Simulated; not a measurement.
# Li2CuP2O7: paramagnetic NMR shifts

Aim: the shifts that the unpaired electrons of Cu give to the NMR lines of 7Li, 31P and 17O in Li2CuP2O7 at 340 K.

Calculated with an electronic-structure code; DFT, PBEsol+U, plane-wave PAW, default files (PAW set soft_2), collinear spin, scalar-relativistic.

## Step 1: Set-up

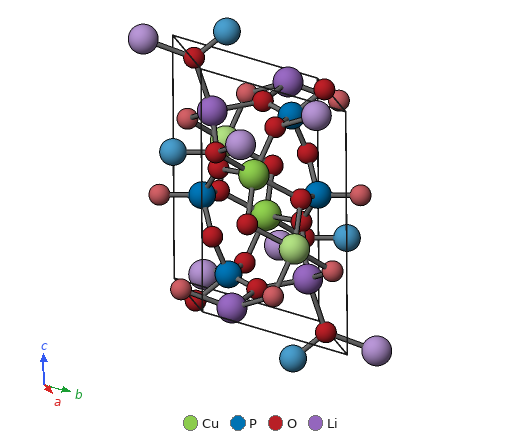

The starting structure, seen slightly off an axis (copper green, phosphorus blue, oxygen red, lithium purple). Some periodic images of atoms are drawn too.

The cell is a computed entry of the Materials Project; it need not be the form that is stable at ambient conditions. The atoms were relaxed beforehand at this level of theory at fixed cell, with all moments parallel.

## Step 2: The ferromagnetic state

The hyperfine field is read from the state with all Cu moments parallel, which stands for the saturated paramagnet. A Hubbard U holds the open shell closer to the ion than the plain functional does, which changes how much spin reaches the ligands.

The input, input.yaml:

```yaml
crystal:
  lattice:
    - [5.3089561963, 0.0, 0.0]
    - [-1.6759860567, 6.0424839938, 0.0]
    - [-0.2833468192, -3.2777357217, 8.2591428558]
  atoms:
    - { symbol: Cu, position: [0.873868043, 0.385925514, 0.6150527695], spin: 1.0 }
    - { symbol: Cu, position: [0.126131957, 0.614074486, 0.3849472305], spin: 1.0 }
    - { symbol: P, position: [0.7556296782, 0.8505624341, 0.5978234652] }
    - { symbol: P, position: [0.3842611373, 0.3007829413, 0.1219338241] }
    - { symbol: P, position: [0.6157388627, 0.6992170587, 0.8780661759] }
    - { symbol: P, position: [0.2443703218, 0.1494375659, 0.4021765348] }
    - { symbol: O, position: [0.9199358996, 0.1141445937, 0.6653510578] }
    - { symbol: O, position: [0.9497351725, 0.6960683749, 0.5792846988] }
    - { symbol: O, position: [0.664804504, 0.4441161246, 0.1263884251] }
    - { symbol: O, position: [0.8076406447, 0.548625579, 0.8301401574] }
    - { symbol: O, position: [0.7343412534, 0.9042775822, 0.0387007994] }
    - { symbol: O, position: [0.4370758022, 0.2265677257, 0.5524924737] }
    - { symbol: O, position: [0.4061780236, 0.1861475514, 0.2596515903] }
    - { symbol: O, position: [0.5938219764, 0.8138524486, 0.7403484097] }
    - { symbol: O, position: [0.5629241978, 0.7734322743, 0.4475075263] }
    - { symbol: O, position: [0.2656587466, 0.0957224178, 0.9612992006] }
    - { symbol: O, position: [0.1923593553, 0.451374421, 0.1698598426] }
    - { symbol: O, position: [0.335195496, 0.5558838754, 0.8736115749] }
    - { symbol: O, position: [0.0502648275, 0.3039316251, 0.4207153012] }
    - { symbol: O, position: [0.0800641004, 0.8858554063, 0.3346489422] }
    - { symbol: Li, position: [0.8670201612, 0.229815468, 1.0376966897] }
    - { symbol: Li, position: [0.7139308611, 0.7849276599, 0.23422757] }
    - { symbol: Li, position: [0.2860691389, 0.2150723401, 0.76577243] }
    - { symbol: Li, position: [0.1329798388, 0.770184532, -0.0376966897] }
magnetization:
  spin_polarized: true
kpoints:
  mp_grid: { grid: [5, 4, 3] }
scf:
  lower_state_search: "off"
  occupations: { method: fermi_dirac, width: 0.02 }
hamiltonian:
  xc: pbesol
  hubbard: [{ species: Cu, l: d, u_eff: 6 }]
output:
  efg:
    contact_densities: true
    quadrupole_moments_barn: { Cu: -0.22, O: -0.02558, Li: -0.0401 }
  forces: false
  write_density: true
  write_potential: true
  elf: true
  volumetric_format: npy
```

Run with:

```
$ dft run input.yaml --threads 4 --pin off --max-ram 16384MiB --backend cpu --events-out ev --progress --plain --runs-dir out
```

Numbers of over 12 decimals in the logs are rounded to 6 here.

What it wrote:

```text
[a pick of lines, long numbers rounded; other set-up, energy and force rows are left out]
Functional definition: PBEsol
Crystal: 24 atoms, lattice volume = 264.947 Å³
Basis set: ecut = 420 eV, 5167 PW (Γ)
Symmetry: 2 space group operations
Magnetic group: BNS 2.4 (UNI 4), of the structure as read, at distance tolerance 6.4e-5 Å
k-points: 31 of 60
Functional: x = pbesol(κ = 0.804, μ = 0.123457), c = pbesol(β = 0.046)
SCF iter   1: F=—  HF=-24828.107463 eV  |F-HF|=—  |Δ(HF+E_count)|=         —  Δρ=1.16e-1 (↑5.04e-2 ↓1.16e-1)  dr2=7.06e1  dr2_m=4.32e0  M=0.069 μB ∫|m|=0.144 μB  β_m=0.30  ethr=3.10e-3  ⟨swp⟩=6.9  Hψ=28738  notcnv=0  defer=219
preconditioner: auto → Kerker (q_TF=auto, 2.492 Å⁻¹)  [metal: Δε(μ)=0.002 eV  Ē_g=16.932 eV  σ=0.020 eV  W_gap=0.03  n_scr=70 (ndim 8)  ℏωp=26.0 eV  f_vac=0.009  D(μ)=25.40/eV (n_scr^D=318)]
SCF iter   2: F=—  HF=-24816.046324 eV  |F-HF|=—  |Δ(HF+E_count)|=    1.21e1  Δρ=5.68e-2 (↑2.97e-2 ↓5.68e-2)  dr2=1.98e1  dr2_m=1.60e0  M=0.575 μB ∫|m|=0.614 μB  β_m=0.30  ethr=3.10e-3  ⟨swp⟩=3.5  Hψ=12926  notcnv=0  defer=1125
SCF iter   3: F=—  HF=-24812.203909 eV  |F-HF|=—  |Δ(HF+E_count)|=    3.84e0  Δρ=2.46e-2 (↑2.46e-2 ↓2.29e-2)  dr2=4.93e0  dr2_m=5.09e-1  M=0.675 μB ∫|m|=0.724 μB  β_m=0.30  ethr=3.10e-3  ⟨swp⟩=2.9  Hψ=11098  notcnv=0  defer=1086
SCF iter   4: F=—  HF=-24811.397394 eV  |F-HF|=—  |Δ(HF+E_count)|=   8.07e-1  Δρ=1.41e-2 (↑1.41e-2 ↓1.36e-2)  dr2=1.96e0  dr2_m=1.09e-1  M=1.139 μB ∫|m|=1.179 μB  β_m=0.30  ethr=3.10e-3  ⟨swp⟩=2.2  Hψ=10034  notcnv=0  defer=1090
SCF iter   5: F=—  HF=-24811.694328 eV  |F-HF|=—  |Δ(HF+E_count)|=   2.97e-1  Δρ=2.14e-2 (↑8.70e-3 ↓2.14e-2)  dr2=1.10e0  dr2_m=2.88e-1  M=1.760 μB ∫|m|=1.810 μB  β_m=1.00  ethr=1.27e-3  ⟨swp⟩=4.2  Hψ=9293  notcnv=0  defer=1090
SCF iter   6: F=—  HF=-24812.025728 eV  |F-HF|=—  |Δ(HF+E_count)|=   3.31e-1  Δρ=1.13e-2 (↑4.74e-3 ↓1.13e-2)  dr2=4.89e-1  dr2_m=6.57e-2  M=2.000 μB ∫|m|=2.091 μB  β_m=1.00  ethr=7.16e-4  ⟨swp⟩=3.3  Hψ=11398  notcnv=0  defer=1098
SCF iter   7: F=—  HF=-24812.201170 eV  |F-HF|=—  |Δ(HF+E_count)|=   1.75e-1  Δρ=6.16e-3 (↑3.17e-3 ↓6.16e-3)  dr2=2.71e-1  dr2_m=7.33e-3  M=2.000 μB ∫|m|=2.113 μB  β_m=1.00  ethr=3.18e-4  ⟨swp⟩=3.8  Hψ=8795  notcnv=0  defer=1098
SCF iter   8: F=—  HF=-24812.361737 eV  |F-HF|=—  |Δ(HF+E_count)|=   1.61e-1  Δρ=7.05e-3 (↑3.88e-3 ↓7.05e-3)  dr2=1.62e-1  dr2_m=7.70e-3  M=2.000 μB ∫|m|=2.110 μB  β_m=0.30  ethr=1.76e-4  ⟨swp⟩=3.3  Hψ=9464  notcnv=0  defer=1110
SCF iter   9: F=—  HF=-24812.471774 eV  |F-HF|=—  |Δ(HF+E_count)|=   1.10e-1  Δρ=2.32e-3 (↑2.32e-3 ↓1.37e-3)  dr2=2.62e-2  dr2_m=2.58e-3  M=2.000 μB ∫|m|=2.120 μB  β_m=0.60  ethr=1.05e-4  ⟨swp⟩=2.1  Hψ=8080  notcnv=0  defer=1143
SCF iter  10: F=—  HF=-24812.624080 eV  |F-HF|=—  |Δ(HF+E_count)|=   1.52e-1  Δρ=3.23e-3 (↑2.36e-3 ↓3.23e-3)  dr2=3.01e-2  dr2_m=1.55e-2  M=2.000 μB ∫|m|=2.128 μB  β_m=0.80  ethr=1.70e-5  ⟨swp⟩=2.8  Hψ=10493  notcnv=0  defer=1153
[...]
SCF iter  15: F=—  HF=-24812.706710 eV  |F-HF|=—  |Δ(HF+E_count)|=   2.96e-4  Δρ=3.31e-4 (↑1.32e-4 ↓3.31e-4)  dr2=8.71e-4  dr2_m=4.72e-5  M=2.000 μB ∫|m|=2.121 μB  β_m=0.98  ethr=1.37e-6  ⟨swp⟩=2.0  Hψ=9283  notcnv=0  defer=1166
SCF iter  16: F=—  HF=-24812.706640 eV  |F-HF|=—  |Δ(HF+E_count)|=   7.01e-5  Δρ=2.87e-4 (↑1.22e-4 ↓2.87e-4)  dr2=5.06e-4  dr2_m=4.19e-5  M=2.000 μB ∫|m|=2.121 μB  β_m=0.89  ethr=5.66e-7  ⟨swp⟩=2.0  Hψ=8424  notcnv=0  defer=1166
SCF iter  17: F=—  HF=-24812.706543 eV  |F-HF|=—  |Δ(HF+E_count)|=   9.65e-5  Δρ=4.07e-5 (↑4.05e-5 ↓4.07e-5)  dr2=7.74e-5  dr2_m=1.47e-7  M=2.000 μB ∫|m|=2.121 μB  β_m=0.95  ethr=3.29e-7  ⟨swp⟩=2.0  Hψ=8165  notcnv=0  defer=1166
SCF iter  18: F=—  HF=-24812.706456 eV  |F-HF|=—  |Δ(HF+E_count)|=   8.71e-5  Δρ=5.74e-5 (↑3.33e-5 ↓5.74e-5)  dr2=3.83e-5  dr2_m=6.08e-7  M=2.000 μB ∫|m|=2.121 μB  β_m=0.97  ethr=5.02e-8  ⟨swp⟩=2.7  Hψ=10269  notcnv=0  defer=1166
SCF iter  19: F=—  HF=-24812.706453 eV  |F-HF|=—  |Δ(HF+E_count)|=   2.84e-6  Δρ=2.45e-5 (↑2.25e-5 ↓2.45e-5)  dr2=6.05e-6  dr2_m=4.49e-8  M=2.000 μB ∫|m|=2.121 μB  β_m=0.88  ethr=2.49e-8  ⟨swp⟩=2.0  Hψ=8206  notcnv=0  defer=1166
SCF iter  20: F=—  HF=-24812.706453 eV  |F-HF|=—  |Δ(HF+E_count)|=   2.30e-8  Δρ=1.99e-5 (↑1.31e-5 ↓1.99e-5)  dr2=3.22e-6  dr2_m=5.70e-8  M=2.000 μB ∫|m|=2.121 μB  β_m=0.76  ethr=3.93e-9  ⟨swp⟩=2.5  Hψ=9471  notcnv=0  defer=1166
SCF iter  21: F=—  HF=-24812.706453 eV  |F-HF|=—  |Δ(HF+E_count)|=   4.58e-7  Δρ=6.82e-6 (↑4.77e-6 ↓6.82e-6)  dr2=5.28e-7  dr2_m=1.66e-8  M=2.000 μB ∫|m|=2.121 μB  β_m=0.88  ethr=2.09e-9  ⟨swp⟩=2.0  Hψ=8428  notcnv=0  defer=1167
iter 22 met the thresholds in force, and the SCF goes on: an eigenvalue changes by 0.42 meV, over its tolerance of 0.07 meV (output.eigenvalues, Limitations)
SCF iter  22: F=-24812.706453 eV  HF=-24812.706453 eV  |F-HF|=2.04e-8  |Δ(HF+E_count)|=   1.24e-7  Δρ=2.69e-6 (↑2.55e-6 ↓2.69e-6)  dr2=6.21e-8  dr2_m=3.76e-9  M=2.000 μB ∫|m|=2.121 μB  β_m=0.94  ethr=6.49e-11  ⟨swp⟩=13.6  Hψ=37175  notcnv=0
SCF iter  23: F=-24812.706453 eV  HF=-24812.706453 eV  |F-HF|=2.16e-8  |Δ(HF+E_count)|=   1.92e-8  Δρ=1.74e-6 (↑1.74e-6 ↓1.73e-6)  dr2=2.75e-8  dr2_m=5.66e-11  M=2.000 μB ∫|m|=2.121 μB  ethr=4.03e-11  ⟨swp⟩=1.7  Hψ=16633  notcnv=0
SCF 1 converged in 23 iterations: F = -24812.706453 eV  dr2 = 2.75e-8
[...]
atom   6  P  V_zz =    +4.821671   η = 0.7085   by run symmetry: allowed
            electrostatic potential = -1488.359310 V   contact ρ = 15950.080704 e/Å³   contact ρ_s (e/Å³): all electrons +0.061251, valence +0.060988
  atom   7  O  V_zz =    +9.420394   η = 0.4592   by run symmetry: allowed   C_q = -5.8267 MHz
            electrostatic potential = -619.555891 V   contact ρ = 2142.354495 e/Å³   contact ρ_s (e/Å³): all electrons +0.497752, valence +0.589387
  atom   8  O  V_zz =    +8.682239   η = 0.8896   by run symmetry: allowed   C_q = -5.3702 MHz
            electrostatic potential = -618.981053 V   contact ρ = 2142.529049 e/Å³   contact ρ_s (e/Å³): all electrons +0.953608, valence +1.122511
  atom   9  O  V_zz =    +7.655919   η = 0.2598   by run symmetry: allowed   C_q = -4.7354 MHz
            electrostatic potential = -620.334556 V   contact ρ = 2142.980880 e/Å³   contact ρ_s (e/Å³): all electrons -0.003412, valence +0.000368
  atom  10  O  V_zz =    +8.885812   η = 0.4756   by run symmetry: allowed   C_q = -5.4961 MHz
            electrostatic potential = -619.713968 V   contact ρ = 2142.612998 e/Å³   contact ρ_s (e/Å³): all electrons +0.407478, valence +0.502723
  atom  11  O  V_zz =    +7.916259   η = 0.2571   by run symmetry: allowed   C_q = -4.8964 MHz
            electrostatic potential = -620.159385 V   contact ρ = 2142.994045 e/Å³   contact ρ_s (e/Å³): all electrons +0.016507, valence +0.037558
  atom  12  O  V_zz =    +8.625632   η = 0.4067   by run symmetry: allowed   C_q = -5.3351 MHz
            electrostatic potential = -620.091401 V   contact ρ = 2143.183967 e/Å³   contact ρ_s (e/Å³): all electrons -0.021408, valence -0.019256
  atom  13  O  V_zz =   +13.271796   η = 0.3796   by run symmetry: allowed   C_q = -8.2089 MHz
            electrostatic potential = -618.576610 V   contact ρ = 2141.416017 e/Å³   contact ρ_s (e/Å³): all electrons +0.001018, valence +0.012360
  atom  14  O  V_zz =   +13.271796   η = 0.3796   by run symmetry: allowed   C_q = -8.2089 MHz
            electrostatic potential = -618.576610 V   contact ρ = 2141.416017 e/Å³   contact ρ_s (e/Å³): all electrons +0.001018, valence +0.012360
  atom  15  O  V_zz =    +8.625632   η = 0.4067   by run symmetry: allowed   C_q = -5.3351 MHz
            electrostatic potential = -620.091401 V   contact ρ = 2143.183967 e/Å³   contact ρ_s (e/Å³): all electrons -0.021408, valence -0.019256
  atom  16  O  V_zz =    +7.916259   η = 0.2571   by run symmetry: allowed   C_q = -4.8964 MHz
            electrostatic potential = -620.159385 V   contact ρ = 2142.994045 e/Å³   contact ρ_s (e/Å³): all electrons +0.016507, valence +0.037558
  atom  17  O  V_zz =    +8.885812   η = 0.4756   by run symmetry: allowed   C_q = -5.4961 MHz
            electrostatic potential = -619.713968 V   contact ρ = 2142.612998 e/Å³   contact ρ_s (e/Å³): all electrons +0.407478, valence +0.502723
  atom  18  O  V_zz =    +7.655919   η = 0.2598   by run symmetry: allowed   C_q = -4.7354 MHz
            electrostatic potential = -620.334556 V   contact ρ = 2142.980880 e/Å³   contact ρ_s (e/Å³): all electrons -0.003412, valence +0.000368
  atom  19  O  V_zz =    +8.682239   η = 0.8896   by run symmetry: allowed   C_q = -5.3702 MHz
            electrostatic potential = -618.981053 V   contact ρ = 2142.529049 e/Å³   contact ρ_s (e/Å³): all electrons +0.953608, valence +1.122511
  atom  20  O  V_zz =    +9.420394   η = 0.4592   by run symmetry: allowed   C_q = -5.8267 MHz
            electrostatic potential = -619.555891 V   contact ρ = 2142.354495 e/Å³   contact ρ_s (e/Å³): all electrons +0.497752, valence +0.589387
  atom  21  Li V_zz =    +0.239634   η = 0.8086   by run symmetry: allowed   C_q = -0.2324 MHz
            electrostatic potential = -168.101625 V   contact ρ = 92.977458 e/Å³   contact ρ_s (e/Å³): all electrons +0.000584, valence +0.000586
  atom  22  Li V_zz =    +0.097494   η = 0.8841   by run symmetry: allowed   C_q = -0.0945 MHz
            electrostatic potential = -168.198444 V   contact ρ = 92.937642 e/Å³   contact ρ_s (e/Å³): all electrons -0.000348, valence -0.000347
  atom  23  Li V_zz =    +0.097494   η = 0.8841   by run symmetry: allowed   C_q = -0.0945 MHz
            electrostatic potential = -168.198444 V   contact ρ = 92.937642 e/Å³   contact ρ_s (e/Å³): all electrons -0.000348, valence -0.000347
  atom  24  Li V_zz =    +0.239634   η = 0.8086   by run symmetry: allowed   C_q = -0.2324 MHz
            electrostatic potential = -168.101625 V   contact ρ = 92.977458 e/Å³   contact ρ_s (e/Å³): all electrons +0.000584, valence +0.000586
--- Band table (eV; the first three rows and the last of 62) ---
  k-point 0 ↑: bands = ["-107.5736", "-107.5732", "-65.6379", "-65.6364", "-65.4853", "-65.4837", "-64.0867", "-64.0866", "-37.9717", "-37.9698", "-37.8357", "-37.8356", "-16.9725", "-16.7878", "-15.6981", "-15.5192", "-14.4741", "-14.2828", "-13.9561", "-13.8612", "-13.4992", "-13.4959", "-13.4186", "-13.4134", "-13.2042", "-13.1198", "-5.6122", "-5.5492", "-4.0056", "-3.5583", "-3.1749", "-2.9204", "-2.3342", "-1.8 [...]
  k-point 1 ↑: bands = ["-107.5736", "-107.5732", "-65.6379", "-65.6364", "-65.4853", "-65.4837", "-64.0867", "-64.0866", "-37.9717", "-37.9698", "-37.8357", "-37.8356", "-16.9476", "-16.8209", "-15.6505", "-15.5613", "-14.4482", "-14.3061", "-13.9504", "-13.8635", "-13.5084", "-13.4841", "-13.4225", "-13.4091", "-13.2066", "-13.1254", "-5.5997", "-5.5455", "-4.0039", "-3.5665", "-3.1481", "-2.9634", "-2.3366", "-1.9 [...]
  k-point 2 ↑: bands = ["-107.5736", "-107.5732", "-65.6379", "-65.6364", "-65.4853", "-65.4837", "-64.0867", "-64.0866", "-37.9715", "-37.9699", "-37.8357", "-37.8356", "-16.9350", "-16.8029", "-15.6945", "-15.5342", "-14.4686", "-14.2929", "-13.9851", "-13.8687", "-13.5182", "-13.4648", "-13.4375", "-13.3968", "-13.2075", "-13.1172", "-5.6177", "-5.5524", "-3.8901", "-3.3097", "-3.0699", "-2.9443", "-2.2402", "-1.9 [...]
  k-point 30 ↓: bands = ["-106.6238", "-106.6235", "-64.3913", "-64.3895", "-64.3401", "-64.3385", "-63.7230", "-63.7229", "-37.9712", "-37.9699", "-37.8357", "-37.8357", "-16.8426", "-16.7942", "-15.5454", "-15.4862", "-14.3520", "-14.2697", "-13.8750", "-13.6970", "-13.5078", "-13.4603", "-13.4274", "-13.3569", "-13.1502", "-13.1021", "-5.5113", "-5.4461", "-3.5785", "-2.8716", "-2.0560", "-1.9700", "-1.8471", "-1. [...]
Occupation matrices written to <dir>
[key lines of the parts left out:]
SCF converged after 23 iterations
Magnetization: 2.0000 μB (78.0000 up, 76.0000 down)
Free energy (F): -24812.706453 eV
Fermi energy:    4.929341 eV
```

Run time: 65 s. Hardware: 4 threads of Intel Xeon Platinum 8488C (Sapphire Rapids), shared host; peak memory 2 GiB; 4.2 min of CPU time.

The cell holds 2.00 μB on 2 Cu, so S = 0.50. The contact field is B = (2μ₀/3) μB ρ_s, 7.769 T for 1 e/Å³, and A_iso = γB/(2πS) sums over all ions. The valence part leaves out the polarisation of the shells that the files keep in the core (H has none; for Li and Na most or all inner electrons count as valence):

| site | atom | atoms in cell | links to Cu | field (T) | valence part (T) | A_iso (MHz) |
| --- | --- | --- | --- | --- | --- | --- |
| Li(1) | 21 | 2 | 1 Cu through links of 110° (1) | 0.00454 | 0.00455 | 0.150 |
| Li(2) | 22 | 2 | 2 Cu through links of 106 to 107° (2) | -0.00270 | -0.00269 | -0.0895 |
| P(1) | 3 | 2 | 4 Cu through links of 121 to 125° (2) and 130 to 134° (2) | 0.476 | 0.474 | 16.4 |
| P(2) | 4 | 2 | 1 Cu through links of 127° (1) | 0.0213 | 0.0257 | 0.734 |
| O(1) | 7 | 2 | bonded to 1 Cu at 1.98 Å | 3.87 | 4.58 | -44.7 |
| O(2) | 8 | 2 | bonded to 2 Cu at 1.97 to 2.02 Å | 7.41 | 8.72 | -85.6 |
| O(3) | 9 | 2 | nearest Cu at 2.99 Å | -0.0265 | 0.00286 | 0.306 |
| O(4) | 10 | 2 | bonded to 1 Cu at 1.92 Å | 3.17 | 3.91 | -36.6 |
| O(5) | 11 | 2 | no Cu within 3.2 Å | 0.128 | 0.292 | -1.48 |
| O(6) | 12 | 2 | bonded to 1 Cu at 2.23 Å | -0.166 | -0.150 | 1.92 |
| O(7) | 13 | 2 | no Cu within 3.2 Å | 0.00791 | 0.0960 | -0.0913 |

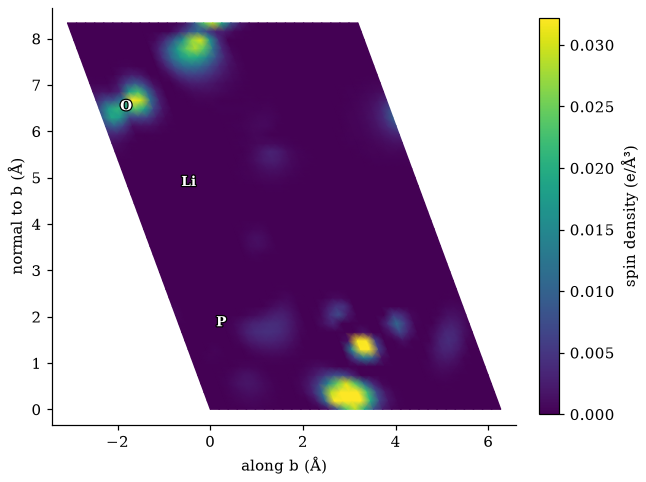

Spin density in the bc plane at fractional x = 0.266, with atoms of P and O and Li within 0.2 Å of it. The map starts off the cell's origin, so that atoms lie inside it.

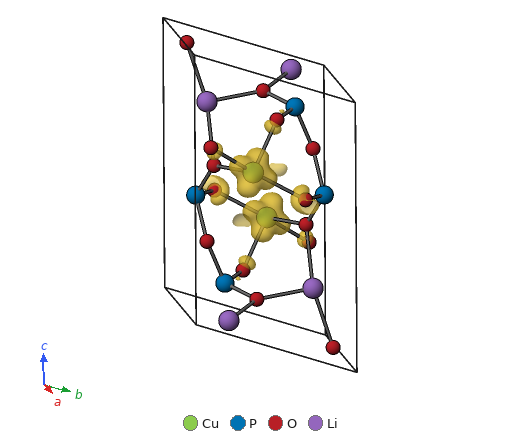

Surface of spin density = 0.11 e/Å³, which holds about 70 % of the integral of its size.

(Continued in part 2 of 2.)

[Logs are printed without paths, hosts, clocks, repeated set-up lines and the standing remarks that a program may print on its own settings, such as how far it seeks lower states.]

[Hosts, paths, dates, database ids (printed as entryN), source tags and the programs' standing remarks are cut or masked in the printed files.]
